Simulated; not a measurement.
## Charge state 0 of Ti_i (tetrahedral) in Si (Fd-3m)

Aim: the structure, spin and electronic states of Ti_i (tetrahedral) in Si (Fd-3m) with charge 0. The model is a cell of 64 host atoms with 1 Ti put in.

Calculated with an electronic-structure code; plane-wave PAW DFT, PBE; relaxation and single points of a defect supercell.

## 1. Starting point

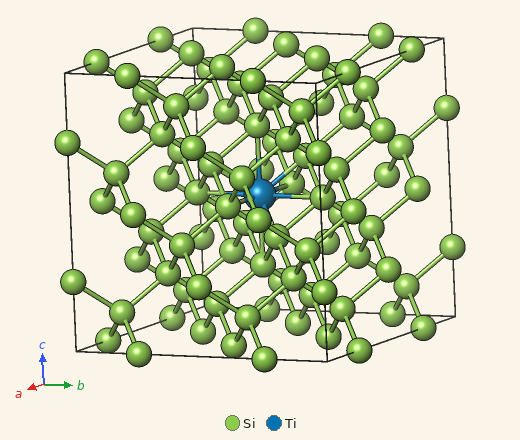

The cell as given, slightly off an axis (silicon green, titanium blue). Some periodic images of atoms are drawn too.

The cell holds 65 atoms: 64 Si and 1 Ti. Cell: a = 10.940 Å, b = 10.940 Å, c = 10.940 Å, α = 90.0°, β = 90.0°, γ = 90.0°. It derives from Si (space group Fd-3m). Nearest the centre at fractional (0.500, 0.500, 0.750): Ti65 at 0.00 Å, Si31 at 2.37 Å, Si46 at 2.37 Å, Si61 at 2.37 Å, Si16 at 2.37 Å, Si49 at 2.73 Å, Si27 at 2.73 Å, Si42 at 2.73 Å.

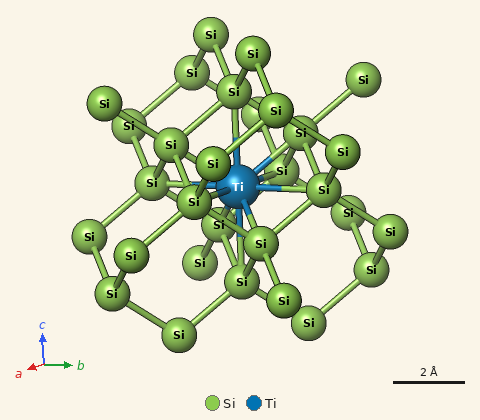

The atoms within 5 Å of the centre.

Screening for the image-charge correction: ε∞ = 12.98, ε0 = 12.98, from a response run on this crystal (DFPT, PBE) at that run's own cell.

The cell's shortest repeat is 10.9 Å.

## 2. Geometry, PBE

Each atom starts 0.05 Å or so off its site in a random direction: a symmetric start keeps its symmetry, and would miss off-centre moves and Jahn–Teller distortions. Forces are taken at the zone centre alone.

File q0.relax_smeared/input.yaml:

```yaml
crystal:
  lattice:
    - [10.93956825, 0.0, 0.0]
    - [0.0, 10.93956825, 0.0]
    - [0.0, 0.0, 10.93956825]
  atoms:
    - { symbol: Si, position: [0.0, 0.0, 0.0] }
    - { symbol: Si, position: [0.0, 0.25, 0.25] }
    - { symbol: Si, position: [0.25, 0.0, 0.25] }
    - { symbol: Si, position: [0.25, 0.25, 0.0] }
    - { symbol: Si, position: [0.125, 0.125, 0.125] }
    - { symbol: Si, position: [0.125, 0.375, 0.375] }
    - { symbol: Si, position: [0.375, 0.125, 0.375] }
    - { symbol: Si, position: [0.375, 0.375, 0.125] }
    - { symbol: Si, position: [0.0, 0.0, 0.5] }
    - { symbol: Si, position: [0.0, 0.25, 0.75] }
    - { symbol: Si, position: [0.25, 0.0, 0.75] }
    - { symbol: Si, position: [0.25, 0.25, 0.5] }
    - { symbol: Si, position: [0.125, 0.125, 0.625] }
    - { symbol: Si, position: [0.125, 0.375, 0.875] }
    - { symbol: Si, position: [0.375, 0.125, 0.875] }
    - { symbol: Si, position: [0.375, 0.375, 0.625] }
    - { symbol: Si, position: [0.0, 0.5, 0.0] }
    - { symbol: Si, position: [0.0, 0.75, 0.25] }
    - { symbol: Si, position: [0.25, 0.5, 0.25] }
    - { symbol: Si, position: [0.25, 0.75, 0.0] }
    - { symbol: Si, position: [0.125, 0.625, 0.125] }
    - { symbol: Si, position: [0.125, 0.875, 0.375] }
    - { symbol: Si, position: [0.375, 0.625, 0.375] }
    - { symbol: Si, position: [0.375, 0.875, 0.125] }
    - { symbol: Si, position: [0.0, 0.5, 0.5] }
    - { symbol: Si, position: [0.0, 0.75, 0.75] }
    - { symbol: Si, position: [0.25, 0.5, 0.75] }
    - { symbol: Si, position: [0.25, 0.75, 0.5] }
    - { symbol: Si, position: [0.125, 0.625, 0.625] }
    - { symbol: Si, position: [0.125, 0.875, 0.875] }
    - { symbol: Si, position: [0.375, 0.625, 0.875] }
    - { symbol: Si, position: [0.375, 0.875, 0.625] }
    - { symbol: Si, position: [0.5, 0.0, 0.0] }
    - { symbol: Si, position: [0.5, 0.25, 0.25] }
    - { symbol: Si, position: [0.75, 0.0, 0.25] }
    - { symbol: Si, position: [0.75, 0.25, 0.0] }
    - { symbol: Si, position: [0.625, 0.125, 0.125] }
    - { symbol: Si, position: [0.625, 0.375, 0.375] }
    - { symbol: Si, position: [0.875, 0.125, 0.375] }
    - { symbol: Si, position: [0.875, 0.375, 0.125] }
    - { symbol: Si, position: [0.5, 0.0, 0.5] }
    - { symbol: Si, position: [0.5, 0.25, 0.75] }
    - { symbol: Si, position: [0.75, 0.0, 0.75] }
    - { symbol: Si, position: [0.75, 0.25, 0.5] }
    - { symbol: Si, position: [0.625, 0.125, 0.625] }
    - { symbol: Si, position: [0.625, 0.375, 0.875] }
    - { symbol: Si, position: [0.875, 0.125, 0.875] }
    - { symbol: Si, position: [0.875, 0.375, 0.625] }
    - { symbol: Si, position: [0.5, 0.5, 0.0] }
    - { symbol: Si, position: [0.5, 0.75, 0.25] }
    - { symbol: Si, position: [0.75, 0.5, 0.25] }
    - { symbol: Si, position: [0.75, 0.75, 0.0] }
    - { symbol: Si, position: [0.625, 0.625, 0.125] }
    - { symbol: Si, position: [0.625, 0.875, 0.375] }
    - { symbol: Si, position: [0.875, 0.625, 0.375] }
    - { symbol: Si, position: [0.875, 0.875, 0.125] }
    - { symbol: Si, position: [0.5, 0.5, 0.5] }
    - { symbol: Si, position: [0.5, 0.75, 0.75] }
    - { symbol: Si, position: [0.75, 0.5, 0.75] }
    - { symbol: Si, position: [0.75, 0.75, 0.5] }
    - { symbol: Si, position: [0.625, 0.625, 0.625] }
    - { symbol: Si, position: [0.625, 0.875, 0.875] }
    - { symbol: Si, position: [0.875, 0.625, 0.875] }
    - { symbol: Si, position: [0.875, 0.875, 0.625] }
    - { symbol: Ti, position: [0.5, 0.5, 0.750332] }
  host:
    repeats: [2, 2, 2]
    atoms:
      - { symbol: Si, position: [0.0, 0.0, 0.0] }
      - { symbol: Si, position: [0.0, 0.5, 0.5] }
      # ... 6 more atoms of the perfect host
basis:
  ecutwfc: 420
  xc_grid: 2
hamiltonian:
  xc: pbe
kpoints:
  mp_grid: { grid: [1, 1, 1] }
scf:
  occupations: { method: fermi_dirac, width: 0.01 }
  max_iter: 80
output:
  forces: true
  charged_corrections:
    epsilon: 12.98
    static_epsilon: 12.98
    defect_position: [0.5, 0.5, 0.750332]
relax:
  f_tol: 0.01
  max_steps: 80
  random_displacement: { amplitude: 0.05, seed: 681 }
checkpoint:
  write: "../q0.relax_smeared.run"
  compress: false
  write_wavefunctions: true
  write_every: 100000
```

Launch:

```console
dft run input.yaml --threads 4 --pin off --max-ram 9420MiB --backend cpu --events-out ev --progress --plain --runs-dir out
```

Numbers of over 12 decimals in the logs are rounded to 6 here.

Output:

```text
[... repeated set-up lines and file paths are left out, and long positions are rounded to six places ...]
Engine: dft, aarch64-unknown-linux-gnu
Pseudopotentials: kind: paw
Pseudopotential: Si, paw, valence charge 4, recommended cutoff 420 eV (normal), Si.paw
Pseudopotential: Ti, paw, valence charge 12, recommended cutoff 420 eV (normal), Ti.paw
Functional definition: PBE
  parameter kappa = 0.804
  parameter beta = 0.066725
  exchange = pbe_x(kappa = kappa, mu = beta*pi^2/3)
  correlation = pbe_c(beta = beta)
Crystal: 65 atoms, lattice volume = 1309.184 Å³
Basis set: ecut = 420 eV, 25677 PW (Γ), exchange–correlation on 150×150×150 points (8 copies of the dense FFT grid, shifted against one another)
Bands: 199, of which v1, the nominal top of the filled ones, is band 134 counted from 1 (133 counted from 0)
Symmetry: 1 space group operations
k-points: 1
Non-local potential: Si, projectors of the file, l = 0: 2, l = 1: 2, l = 2: 2
Non-local potential: Ti, projectors of the file, l = 0: 3, l = 1: 2, l = 2: 3, l = 3: 1
PAW form: soft (Blöchl's): semilocal exchange-correlation on the pseudo side does not see the compensation charge
PAW one-centre angular grid: Si, 110 points (default); XC on 64 Gauss nodes
PAW one-centre angular grid: Ti, 590 points (default); XC on 64 Gauss nodes
Initial density: superposition of atomic densities (neutral atoms: chi_scale 0, normalization atom), corrected by the library's trained network
Initial wavefunctions: pseudopotential atomic-orbital guess
Functional: x = pbe(κ = 0.804, μ = 0.219515), c = pbe(β = 0.066725)
SCF iter   1: F=—  HF=-43183.079185 eV  |F-HF|=—  |Δ(HF+E_count)|=         —  Δρ=5.25e-3  dr2=1.69e0  ethr=1.77e-3  ⟨swp⟩=6.0  Hψ=904  notcnv=0  defer=48
preconditioner: auto → Kerker (q_TF=auto, 2.095 Å⁻¹)  [metal: Δε(μ)=0.015 eV  Ē_g=7.793 eV  σ=0.010 eV  W_gap=0.37  n_scr=202 (ndim 8)  ℏωp=16.5 eV  f_vac=0.000  D(μ)=86.46/eV (n_scr^D=924)]
SCF iter   2: F=—  HF=-43183.006654 eV  |F-HF|=—  |Δ(HF+E_count)|=   7.25e-2  Δρ=2.89e-3  dr2=6.76e-1  ethr=6.32e-4  ⟨swp⟩=1.0  Hψ=229  notcnv=0  defer=51
SCF iter   3: F=—  HF=-43182.955431 eV  |F-HF|=—  |Δ(HF+E_count)|=   5.12e-2  Δρ=6.48e-4  dr2=2.49e-2  ethr=2.52e-4  ⟨swp⟩=2.0  Hψ=191  notcnv=0  defer=54
SCF iter   4: F=—  HF=-43182.953919 eV  |F-HF|=—  |Δ(HF+E_count)|=   1.51e-3  Δρ=4.27e-4  dr2=7.08e-3  ethr=9.28e-6  ⟨swp⟩=3.0  Hψ=196  notcnv=0  defer=55
SCF iter   5: F=—  HF=-43182.953396 eV  |F-HF|=—  |Δ(HF+E_count)|=   5.23e-4  Δρ=1.39e-4  dr2=8.93e-4  ethr=2.64e-6  ⟨swp⟩=2.0  Hψ=279  notcnv=0  defer=55
SCF iter   6: F=—  HF=-43182.952611 eV  |F-HF|=—  |Δ(HF+E_count)|=   7.85e-4  Δρ=5.53e-5  dr2=1.01e-4  ethr=3.33e-7  ⟨swp⟩=3.0  Hψ=334  notcnv=0  defer=55
SCF iter   7: F=—  HF=-43182.952610 eV  |F-HF|=—  |Δ(HF+E_count)|=   6.97e-7  Δρ=1.92e-5  dr2=1.12e-5  ethr=3.78e-8  ⟨swp⟩=2.0  Hψ=279  notcnv=0  defer=55
SCF iter   8: F=-43182.952611 eV  HF=-43182.952612 eV  |F-HF|=6.61e-7  |Δ(HF+E_count)|=   1.83e-6  Δρ=1.01e-5  dr2=2.37e-6  ethr=9.33e-10  ⟨swp⟩=4.0  Hψ=558  notcnv=0
SCF 1 converged in 8 iterations: F = -43182.952611 eV  dr2 = 2.37e-6
  greatest PAW one-centre occupation: 0.999 electrons in one spin orbital (limit 2), on the Ti atom at site 64 (counted from 0), in its partial waves of l = 0
relax step   1: F+E_penalty+E_count = -43182.95261146 eV  Δ(F+E_penalty+E_count) = +0.000e0 eV  max|allowed force component| = 1.809e0 eV/Å  Δτ_max = 0.0000 Å  (8 SCF iters, dr2 threshold 2.50e-6 eV, accepted)
[... the SCF cycles and remarks between the steps are left out from here to the last step ...]
relax step   2: F+E_penalty+E_count = -43184.46212196 eV  Δ(F+E_penalty+E_count) = -1.510e0 eV  max|allowed force component| = 5.579e-1 eV/Å  Δτ_max = 0.1155 Å  (7 SCF iters, dr2 threshold 1.00e-4 eV, accepted)
relax step   3: F+E_penalty+E_count = -43184.35031684 eV  Δ(F+E_penalty+E_count) = +1.118e-1 eV  max|allowed force component| = 1.270e0 eV/Å  Δτ_max = 0.1923 Å  (6 SCF iters, dr2 threshold 1.95e-5 eV, rejected (line search))
relax step   4: F+E_penalty+E_count = -43184.61824015 eV  Δ(F+E_penalty+E_count) = -1.561e-1 eV  max|allowed force component| = 1.642e-1 eV/Å  Δτ_max = 0.0611 Å  (8 SCF iters, accepted)
relax step   5: F+E_penalty+E_count = -43184.48879816 eV  Δ(F+E_penalty+E_count) = +1.294e-1 eV  max|allowed force component| = 5.640e-1 eV/Å  Δτ_max = 0.1000 Å  (6 SCF iters, dr2 threshold 2.34e-6 eV, rejected (line search))
relax step   6: F+E_penalty+E_count = -43184.64494014 eV  Δ(F+E_penalty+E_count) = -2.670e-2 eV  max|allowed force component| = 6.742e-2 eV/Å  Δτ_max = 0.0290 Å  (7 SCF iters, accepted)
relax step   7: F+E_penalty+E_count = -43184.64811719 eV  Δ(F+E_penalty+E_count) = -3.177e-3 eV  max|allowed force component| = 4.418e-2 eV/Å  Δτ_max = 0.0171 Å  (6 SCF iters, dr2 threshold 3.94e-7 eV, accepted)
relax step   8: F+E_penalty+E_count = -43184.64945630 eV  Δ(F+E_penalty+E_count) = -1.339e-3 eV  max|allowed force component| = 2.753e-2 eV/Å  Δτ_max = 0.0057 Å  (6 SCF iters, dr2 threshold 3.29e-7 eV, accepted)
relax step   9: F+E_penalty+E_count = -43184.64864245 eV  Δ(F+E_penalty+E_count) = +8.138e-4 eV  max|allowed force component| = 7.502e-2 eV/Å  Δτ_max = 0.0300 Å  (6 SCF iters, dr2 threshold 2.94e-7 eV, rejected (line search))
SCF iter   1: F=—  HF=-43184.652241 eV  |F-HF|=—  |Δ(HF+E_count)|=         —  Δρ=5.41e-4  dr2=4.50e-3  ethr=1.98e-5  ⟨swp⟩=5.0  Hψ=552  notcnv=0  defer=55
SCF iter   2: F=—  HF=-43184.651667 eV  |F-HF|=—  |Δ(HF+E_count)|=   5.74e-4  Δρ=2.63e-4  dr2=8.35e-4  ethr=1.68e-6  ⟨swp⟩=1.0  Hψ=229  notcnv=0  defer=55
SCF iter   3: F=—  HF=-43184.651559 eV  |F-HF|=—  |Δ(HF+E_count)|=   1.08e-4  Δρ=4.76e-5  dr2=2.21e-5  ethr=3.12e-7  ⟨swp⟩=2.0  Hψ=229  notcnv=0  defer=55
SCF iter   4: F=—  HF=-43184.650736 eV  |F-HF|=—  |Δ(HF+E_count)|=   8.23e-4  Δρ=7.84e-6  dr2=1.09e-6  ethr=8.26e-9  ⟨swp⟩=2.0  Hψ=277  notcnv=0  defer=55
SCF iter   5: F=—  HF=-43184.650737 eV  |F-HF|=—  |Δ(HF+E_count)|=   3.16e-7  Δρ=2.34e-6  dr2=1.09e-7  ethr=4.07e-10  ⟨swp⟩=2.0  Hψ=279  notcnv=0  defer=55
SCF iter   6: F=-43184.650737 eV  HF=-43184.650737 eV  |F-HF|=4.32e-9  |Δ(HF+E_count)|=   6.56e-8  Δρ=6.64e-7  dr2=9.86e-9  ethr=3.73e-11  ⟨swp⟩=5.0  Hψ=508  notcnv=0
SCF 10 converged in 6 iterations: F = -43184.650737 eV  dr2 = 9.86e-9
relax step  10: F+E_penalty+E_count = -43184.65073667 eV  Δ(F+E_penalty+E_count) = -1.280e-3 eV  max|allowed force component| = 8.613e-3 eV/Å  Δτ_max = 0.0136 Å  (6 SCF iters, accepted)
NSCF: frozen V_eff on 1 k-points
the band table was solved once a step of the walk had ended and its energy, with any forces and stress, was formed, with the checks that follow a solve (1078 applications of the Hamiltonian). They found nothing against the state; [...]
SCF converged after 6 iterations
Free energy (F): -43184.650737 eV
Harris-Foulkes:  -43184.650737 eV  (|F-HF|=4.32e-9)
Internal energy: -43184.650628 eV  (E = F + TS)
E sigma→0 (E₀):  -43184.650682 eV
Entropy (-TS):   -0.000109 eV (-0.002 meV/atom)
Fermi energy:    6.543586 eV
--- Per-component energies (eV) ---
  E_band       = 76.123218
  E_kinetic    = 2864.273216
  E_local      = -3760.021653  (includes V_loc(G=0)·N_el)
  E_nonlocal   = 1661.261889
  E_hartree    = 1377.009308
  E_xc         = -3625.934196
  E_vxc        = -3109.754103  (∫ρ·V_xc dr)
  E_paw        = -33868.984163  (= ΣΔE_a)
  E_vpaw       = -333.655690  (= ΣTr[D̂ρ^β])
  E_aug_tail   = 0.000506  (compensation charges beyond the density's cutoff)
  E_ewald      = -7832.255536
  E_smearing   = -0.000109  (= −TS)
  E_closure    = 0.000000  (closes the sum)
  Σ components = -43184.650737   (vs F -43184.650737, Δ=0.00e0)
--- Forces (eV/Å), atoms counted from 1 ---
  atom   1  Si    -0.00180712    -0.00263189    -0.00003198
  atom   2  Si    -0.00259379     0.00491840     0.00045874
  [... 13 atoms left out ...]
  atom  16  Si    -0.00430955    -0.00019979    -0.00510625
  [... 10 atoms left out ...]
  atom  27  Si     0.00649067     0.00286953     0.00187034
  [... 3 atoms left out ...]
  atom  31  Si    -0.00260391     0.00127733    -0.00177376
  [... 10 atoms left out ...]
  atom  42  Si     0.00279032    -0.00225301     0.00181060
  [... 3 atoms left out ...]
  atom  46  Si     0.00607034    -0.00449148    -0.00072181
  [... 2 atoms left out ...]
  atom  49  Si    -0.00247477     0.00242208    -0.00314540
  [... 8 atoms left out ...]
  atom  58  Si    -0.00167929     0.00245293     0.00050127
  atom  59  Si     0.00616087    -0.00239089     0.00447857
  [... 1 atom left out ...]
  atom  61  Si    -0.00320811    -0.00496119     0.00131440
  [... 3 atoms left out ...]
  atom  65  Ti    -0.00136136     0.00861289     0.00225997
  max |Σ_I F_I| component: 8.36e-6 eV/Å
--- Band table (eV) ---
  k-point 0: bands = ["-50.0090", "-26.4757", "-26.3333", "-26.3320", [... 191 left out ...] "10.9149", "10.9154", "10.9461", "10.9637"]
--- Relaxed structure (10 steps of the walk, 7 accepted, 0 SCFs on fresh bases) ---
  F+E_penalty+E_count = -43184.65073667 eV   max|allowed force component| = 8.613e-3 eV/Å
  atoms:
    - { symbol: Si, position: [-0.001119, 0.001234, -0.000349] }
    - { symbol: Si, position: [-4.428851590870247e-5, 0.249190, 0.250208] }
    [... 13 atoms left out ...]
    - { symbol: Si, position: [0.377029, 0.368636, 0.618750] }
    [... 10 atoms left out ...]
    - { symbol: Si, position: [0.251394, 0.501781, 0.751927] }
    [... 3 atoms left out ...]
    - { symbol: Si, position: [0.367482, 0.632534, 0.882836] }
    [... 10 atoms left out ...]
    - { symbol: Si, position: [0.500151, 0.240974, 0.749949] }
    [... 3 atoms left out ...]
    - { symbol: Si, position: [0.631361, 0.368748, 0.873207] }
    [... 2 atoms left out ...]
    - { symbol: Si, position: [0.498274, 0.501795, -0.001098] }
    [... 8 atoms left out ...]
    - { symbol: Si, position: [0.498271, 0.748612, 0.751929] }
    - { symbol: Si, position: [0.759079, 0.499989, 0.749825] }
    [... 1 atom left out ...]
    - { symbol: Si, position: [0.631551, 0.623245, 0.618674] }
    [... 3 atoms left out ...]
    - { symbol: Ti, position: [0.499287, 0.500832, 0.750870] }
```

It took 60 s on 4 threads of Arm Neoverse V1, shared host; peak memory 1.2 GiB; 3.7 min of CPU time.

Relaxation path:

```csv
step,energy less that of the first step (eV),largest force component (eV/Å)
1,0.0000,1.8087
2,-1.5095,0.5579
3,-1.3977,1.2697
4,-1.6656,0.1642
5,-1.5362,0.5640
6,-1.6923,0.0674
7,-1.6955,0.0442
8,-1.6968,0.0275
9,-1.6960,0.0750
10,-1.6981,0.0086
```

Relaxation steps 3, 5, 9 were tried and not accepted.

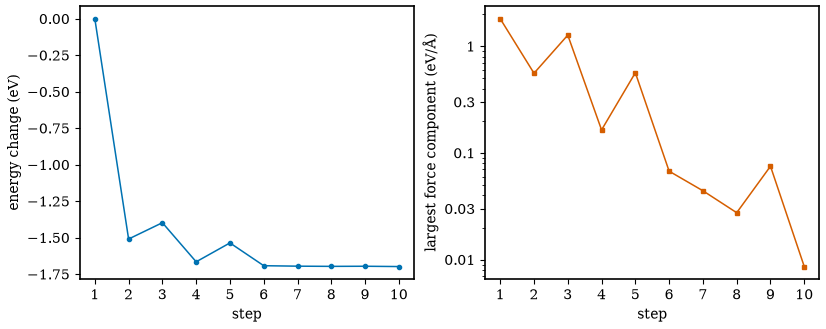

Energy and largest force along the relaxation.

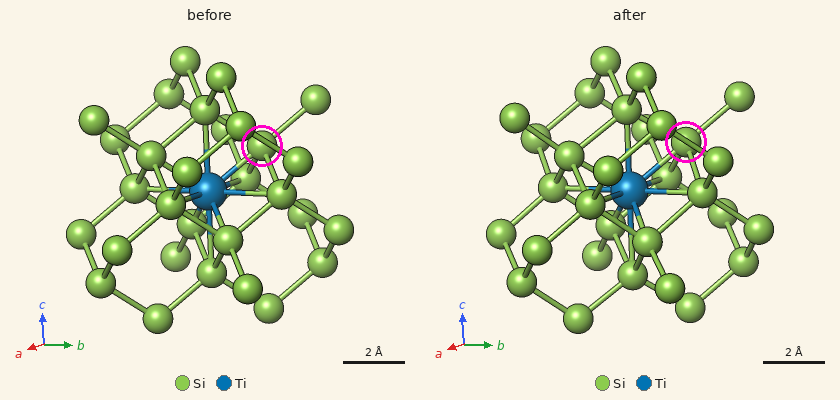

Before and after: the atoms that start within 5 Å of the centre. Si31, which moves most, is ringed if it is among them.

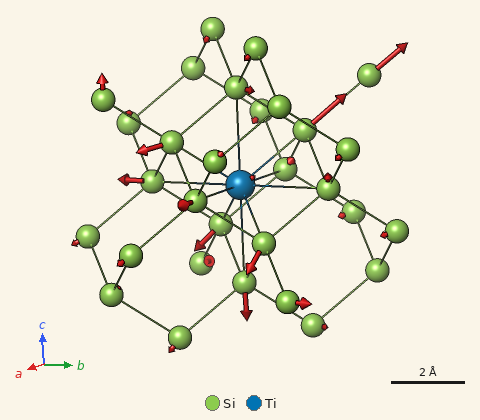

Displacements in the relaxation from the typed sites near the centre, exaggerated, the mean shift taken out; the longest in the cell stands for 0.15 Å.

The atoms that moved most (Å, from the sites as typed, ahead of the random displacement, the mean shift of all atoms taken out):

```csv
atom,dx,dy,dz,length
Si31,-0.086,0.086,0.088,0.150
Si20,-0.077,0.077,0.076,0.133
Si61,0.067,-0.016,-0.067,0.096
Si42,-0.003,-0.096,0.002,0.096
Si16,0.018,-0.067,-0.066,0.095
Si59,0.095,0.003,0.000,0.095
Si57,0.000,0.003,-0.095,0.095
Si46,0.065,-0.065,-0.017,0.094
```

The largest force component ends at 0.0086 eV/Å, within the tolerance of 0.01 eV/Å. The energy fell by 1.70 eV, counted from the randomly displaced start.

Neighbours of Ti65 at the end:

```csv
atom,distance (Å)
Si46,2.443
Si16,2.443
Si61,2.445
Si31,2.498
Si58,2.711
Si27,2.712
Si49,2.713
Si57,2.842
Si59,2.842
Si42,2.843
```

(Continued in part 2 of 2.)

[Logs are printed without paths, hosts, clocks, repeated set-up lines and the standing remarks that a program may print on its own settings, such as how far it seeks lower states.]

[Hosts, paths, dates, database ids (printed as entryN), source tags and the programs' standing remarks are cut or masked in the printed files.]

[A defect's name tells the site on which it was built; relaxed atoms can leave that site.]

[For some hosts the program warned that the k-mesh of the response run may be too coarse for force constants and the static dielectric constant; such warnings are not shown here.]
